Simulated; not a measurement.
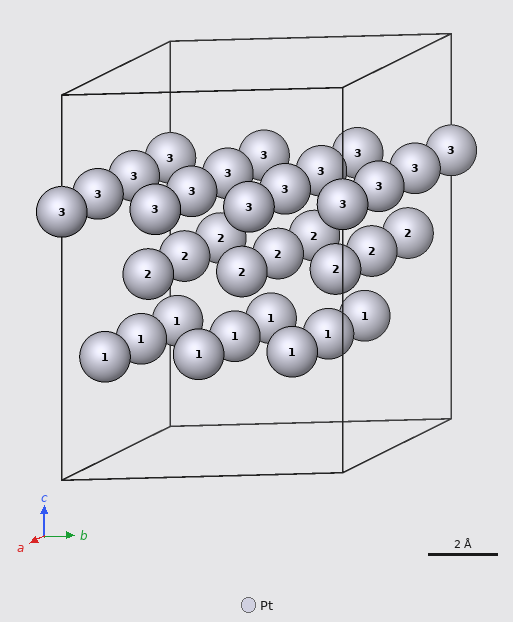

**Figure 1.** The input geometry (spheres-only view of the 3 × 3 repeat of the cell, with the vacuum cut short, seen slightly off an axis; atoms are numbered from 1 in the order of the input).

## Single-point calculation, with input and output: Pt

The run: single-point calculation of Pt (slab, 3 atoms in the cell). Method and program: DFT, PBEsol, plane waves, PAW, no spin polarisation.

The structure derives from an entry of the Crystallography Open Database. Figures and captions count atoms from 1; the log counts them from 0 in places.

**The program's output**
```
scf.n_extra_bands = 8 over 27 filled bands (N_el = 54.0): the run solves 35 bands
Engine: dft, x86_64-unknown-linux-gnu
Pseudopotentials: kind: paw
Pseudopotential: Pt, paw, valence charge 18, recommended cutoff 420 eV (normal), Pt.paw
Functional definition: PBEsol
  exchange = pbesol_x
  correlation = pbesol_c
Crystal: 3 atoms, lattice volume = 133.289 Å³
Basis set: ecut = 420 eV, 2635 PW (Γ), exchange–correlation on 40×40×270 points (8 copies of the dense FFT grid, shifted against one another)
Bands: 35, of which v1, the nominal top of the filled ones, is band 27 counted from 1 (26 counted from 0)
Symmetry: 6 space group operations
Space group: P3m1 (ITA 156), of the structure as read, at distance tolerance 5.1e-5 Å
k-points: 4 of 16 (time reversal used)
Non-local potential: Pt, projectors of the file, l = 0: 3, l = 1: 2, l = 2: 2, l = 3: 1
PAW form: soft (Blöchl's): semilocal exchange-correlation on the pseudo side does not see the compensation charge
PAW frozen core: Pt, regenerated for the run's functional, and the local potential with it (the file was generated under x = pbe(κ = 0.804, μ = 0.2195149727645171), c = pbe(β = 0.06672455060314922))
PAW one-centre angular grid: Pt, 590 points (default); XC on 64 Gauss nodes
Initial density: superposition of atomic densities (neutral atoms: chi_scale 0, normalization atom), corrected by the library's trained network
Initial wavefunctions: pseudopotential atomic-orbital guess
Functional: x = pbesol(κ = 0.804, μ = 0.12345679012345678), c = pbesol(β = 0.046)
SCF iter   1: F=—  HF=-37150.471642 eV  |F-HF|=—  |Δ(HF+E_count)|=         —  Δρ=1.69e-2  dr2=3.68e-1  ethr=1.77e-3  p=-0.000 e·Å  D=-6.86e-6 V/Å  ΔV_dip=0.00 eV  dr2_dipole=2.03e-7  V_vac-E_F(+/−)=5.28/5.28 eV  ⟨swp⟩=8.2  Hψ=693  notcnv=0  defer=2
efield: sawtooth ramp at fractional position 0.7930 (placed from the atoms, in the widest stretch of the axis that holds none; the zero of the levels goes with the place), width 0.0400; the density the first Hamiltonian is built on has a dipole p = -0.000 e·Å; the dipole correction subtracts the counter field D = -6.86e-6 V/Å, which shifts the + side's vacuum level by +0.00 eV against the − side's; the planar-averaged density in the ramp window peaks in size at 1.1e-5 e/Å³
preconditioner: auto → LDOS  [insulator: Δε(μ)=0.246 eV  Ē_g=8.813 eV  σ=0.100 eV  W_gap=0.92  n_scr=14 (ndim 8)  ℏωp=17.6 eV  f_vac=0.593  D(μ)=1.92/eV (n_scr^D=10)  ε∞_Penn≈5.0  β→1.0]
SCF iter   2: F=—  HF=-37150.468998 eV  |F-HF|=—  |Δ(HF+E_count)|=   2.64e-3  Δρ=1.39e-2  dr2=3.93e-1  ethr=6.81e-4  p=0.000 e·Å  D=1.71e-4 V/Å  ΔV_dip=-0.00 eV  dr2_dipole=6.42e-7  V_vac-E_F(+/−)=6.28/6.28 eV  ⟨swp⟩=3.8  Hψ=333  notcnv=0  defer=5
SCF iter   3: F=—  HF=-37150.415785 eV  |F-HF|=—  |Δ(HF+E_count)|=   5.32e-2  Δρ=2.66e-3  dr2=3.75e-2  ethr=6.81e-4  p=0.000 e·Å  D=7.34e-5 V/Å  ΔV_dip=-0.00 eV  dr2_dipole=9.54e-7  V_vac-E_F(+/−)=5.77/5.77 eV  ⟨swp⟩=2.0  Hψ=206  notcnv=0  defer=5
SCF iter   4: F=—  HF=-37150.413486 eV  |F-HF|=—  |Δ(HF+E_count)|=   2.30e-3  Δρ=1.47e-3  dr2=8.18e-3  ethr=6.95e-5  p=-0.000 e·Å  D=-1.15e-4 V/Å  ΔV_dip=0.00 eV  dr2_dipole=9.52e-7  V_vac-E_F(+/−)=5.82/5.82 eV  ⟨swp⟩=1.8  Hψ=193  notcnv=0  defer=5
SCF iter   5: F=—  HF=-37150.413098 eV  |F-HF|=—  |Δ(HF+E_count)|=   3.88e-4  Δρ=4.97e-4  dr2=1.97e-3  ethr=1.51e-5  p=0.000 e·Å  D=1.47e-4 V/Å  ΔV_dip=-0.00 eV  dr2_dipole=1.56e-6  V_vac-E_F(+/−)=5.84/5.84 eV  ⟨swp⟩=2.0  Hψ=160  notcnv=0  defer=5
SCF iter   6: F=—  HF=-37150.413007 eV  |F-HF|=—  |Δ(HF+E_count)|=   9.07e-5  Δρ=2.41e-4  dr2=1.67e-4  ethr=3.65e-6  p=-0.000 e·Å  D=-1.04e-4 V/Å  ΔV_dip=0.00 eV  dr2_dipole=7.71e-7  V_vac-E_F(+/−)=5.86/5.86 eV  ⟨swp⟩=2.0  Hψ=185  notcnv=0  defer=5
SCF iter   7: F=—  HF=-37150.413028 eV  |F-HF|=—  |Δ(HF+E_count)|=   2.05e-5  Δρ=9.83e-5  dr2=2.18e-5  ethr=3.09e-7  p=0.000 e·Å  D=1.71e-4 V/Å  ΔV_dip=-0.00 eV  dr2_dipole=1.76e-6  V_vac-E_F(+/−)=5.86/5.86 eV  ⟨swp⟩=1.8  Hψ=156  notcnv=0  defer=5
SCF iter   8: F=—  HF=-37150.413024 eV  |F-HF|=—  |Δ(HF+E_count)|=   4.28e-6  Δρ=2.99e-5  dr2=3.32e-6  ethr=4.04e-8  p=-0.000 e·Å  D=-1.09e-4 V/Å  ΔV_dip=0.00 eV  dr2_dipole=8.71e-7  V_vac-E_F(+/−)=5.86/5.86 eV  ⟨swp⟩=2.0  Hψ=171  notcnv=0  defer=5
SCF iter   9: F=—  HF=-37150.413024 eV  |F-HF|=—  |Δ(HF+E_count)|=   7.01e-7  Δρ=1.20e-5  dr2=2.54e-7  ethr=6.14e-9  p=0.000 e·Å  D=1.17e-5 V/Å  ΔV_dip=-0.00 eV  dr2_dipole=6.51e-9  V_vac-E_F(+/−)=5.86/5.86 eV  ⟨swp⟩=2.0  Hψ=196  notcnv=0  defer=6
SCF iter  10: F=-37150.413024 eV  HF=-37150.413024 eV  |F-HF|=2.99e-9  |Δ(HF+E_count)|=   1.30e-8  Δρ=3.05e-6  dr2=2.65e-8  ethr=1.85e-10  p=-0.000 e·Å  D=-1.69e-6 V/Å  ΔV_dip=0.00 eV  dr2_dipole=6.95e-10  V_vac-E_F(+/−)=5.86/5.86 eV  ⟨swp⟩=14.0  Hψ=739  notcnv=0
SCF 1 converged in 10 iterations: F = -37150.413024 eV  dr2 = 2.65e-8
  greatest PAW one-centre occupation: 1.000 electrons in one spin orbital (limit 2), on the Pt atom at site 1 (counted from 0), in its partial waves of l = 0
```

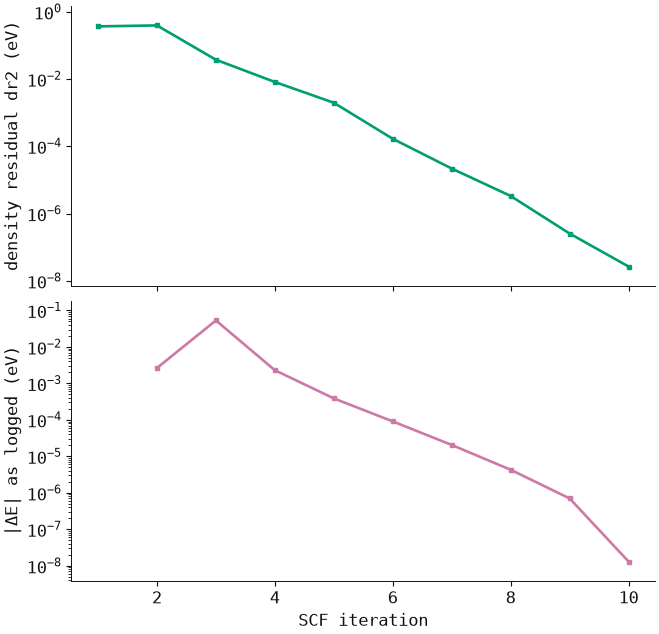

**Figure 2.** Convergence of the self-consistent field: density residual dr2 and size of the energy change against the SCF iteration. The residual falls almost steadily, with no more than small rises.

```
SCF converged after 10 iterations
Free energy (F): -37150.413024 eV
Harris-Foulkes:  -37150.413024 eV  (|F-HF|=2.99e-9)
Internal energy: -37150.384457 eV  (E = F + TS)
E sigma→0 (E₀):  -37150.398740 eV
Entropy (-TS):   -0.028567 eV (-9.522 meV/atom)
Fermi energy:    4.028270 eV
Dipole field:    D = 0.000042 V/Å  (p = 0.000031 e·Å, saw-weighted, corrected)
Work function:   Φ+ = 5.8582 eV   Φ− = 5.8591 eV
Levels:          The Fermi level and band energies are counted from a zero that moves with the ramp; work functions are not
--- Per-component energies (eV) ---
  E_band       = -1416.828213
  E_kinetic    = 1909.592489
  E_local      = -64409.045342  (includes V_loc(G=0)·N_el)
  E_nonlocal   = 610.535177
  E_hartree    = 31124.599289
  E_xc         = -777.751541
  E_vxc        = -902.806628  (∫ρ·V_xc dr)
  E_paw        = -27949.588540  (= ΣΔE_a)
  E_vpaw       = -874.281255  (= ΣTr[D̂ρ^β])
  E_aug_tail   = 0.000575  (compensation charges beyond the density's cutoff)
  E_efield     = 0.000000  (sawtooth field / dipole correction)
  E_vefield    = -0.000000  (∫n·V_field dr)
  E_ewald      = 22340.412493
  E_core_change = 0.860944  (= ΣΔE_core)
  E_smearing   = -0.028567  (= −TS)
  E_closure    = 0.000000  (closes the sum)
  Σ components = -37150.413024   (vs F -37150.413024, Δ=0.00e0)
--- Forces (eV/Å), atoms counted from 1 ---
  atom   1  Pt     0.00000000     0.00000000    -0.53242421
  atom   2  Pt     0.00000000     0.00000000    -0.00063224
  atom   3  Pt     0.00000000     0.00000000     0.53307898
  max |Σ_I F_I| component: 2.25e-5 eV/Å
--- Band table (eV) ---
  k-point 0: bands = ["-94.5928", "-94.1520", "-94.1517", "-48.7151", "-48.6547", "-48.6547", "-48.3144", "-48.3144", "-48.3127", "-48.3127", "-47.9984", "-47.9591", "-5.4642", "-3.7111", "-3.2148", "0.2215", "0.2505", "0.2505", "0.5952", "0.5952", "0.7221", "0.7883", "0.7883", "2.4980", "2.4980", "3.1693", "3.2237", "3.2237", "3.9262", "3.9262", "4.6777", "9.5493", "10.0076", "10.7131", "12.4380"]
  k-point 1: bands = ["-94.5814", "-94.1406", "-94.1404", "-48.8436", "-48.7015", "-48.6948", "-48.4980", "-48.4782", "-48.3599", "-48.3571", "-47.9705", "-47.9519", "-3.6333", "-2.2507", "-1.8153", "-0.8995", "-0.4150", "0.2743", "0.5373", "0.9648", "1.2229", "1.2436", "1.7303", "2.0719", "2.3100", "2.5393", "3.1211", "3.3096", "3.9624", "5.6629", "8.6662", "10.9541", "11.7540", "12.0673", "13.9821"]
  k-point 2: bands = ["-94.5699", "-94.1292", "-94.1291", "-49.0272", "-48.7480", "-48.7452", "-48.6791", "-48.5664", "-48.4051", "-48.4010", "-47.9511", "-47.9391", "-2.7978", "-2.5405", "-1.9801", "-1.9679", "-0.3272", "0.0341", "0.9056", "1.5191", "2.5193", "2.5804", "3.7649", "3.8323", "4.0501", "4.3710", "4.4315", "4.9251", "6.7029", "6.7073", "9.9144", "10.0912", "10.9946", "13.6971", "15.0057"]
  k-point 3: bands = ["-94.5699", "-94.1292", "-94.1291", "-48.9581", "-48.8206", "-48.7029", "-48.6112", "-48.5521", "-48.4731", "-48.4603", "-47.9450", "-47.9443", "-1.7385", "-1.6487", "-1.2009", "-0.8000", "-0.3453", "-0.2535", "0.5926", "0.7793", "0.9707", "1.0262", "2.1622", "2.3476", "3.0938", "3.8111", "4.1842", "6.0599", "6.8949", "8.9033", "11.3787", "11.9361", "12.2609", "13.5238", "13.9691"]
```

This output came from the following input.

**The input**
```yaml
crystal:
  lattice:
    - [2.7704873136, 0.0, 0.0]
    - [-1.3852436568, 2.3993123945, 0.0]
    - [0.0, 0.0, 20.0517698316]
  atoms:
    - { symbol: Pt, position: [0.6666666667, 0.3333333333, 0.1994836383] }
    - { symbol: Pt, position: [0.3333333333, 0.6666666667, 0.3129860843] }
    - { symbol: Pt, position: [0.0, 0.0, 0.4264845399] }
basis:
  ecutwfc: 420
kpoints:
  mp_grid: { grid: [4, 4, 1] }
hamiltonian:
  xc: pbesol
scf:
  occupations: { method: gaussian, width: 0.1 }
  n_extra_bands: 8
output:
  forces: true
  eigenvalues: true
efield:
  axis: 3
  dipole_correction: true
  ramp_width: 0.04
```

Command:
```bash
dft run input.yaml --threads 1 --pin off --max-ram 3072MiB --backend cpu --events-out ev --progress --plain --runs-dir out
```

**Results in brief**

```json
{"quantity": "outcome", "value": "converged"}
{"quantity": "electrons treated", "value": "54"}
{"quantity": "free energy", "value": "−37150.4130 eV"}
{"quantity": "Fermi energy", "value": "4.028 eV"}
{"quantity": "gap on the k-point mesh", "value": "none (metallic)"}
{"quantity": "largest force (length of the vector)", "value": "0.533 eV/Å"}
{"quantity": "hardware", "value": "1 thread of Intel Xeon (Sapphire Rapids), 32 GiB of memory available, shared host"}
{"quantity": "wall time", "value": "1.7 s"}
{"quantity": "peak memory", "value": "0.36 GiB"}
```

**Remarks**

Settings chosen away from the usual ones: kpoints.mp_grid.grid set to [4, 4, 1] (from [12, 12, 1]); scf.n_extra_bands set to 8. These settings are looser than, or depart from, a standard set-up, so the numbers are not reference values for this system. Spin–orbit coupling is left out, which matters for Pt.
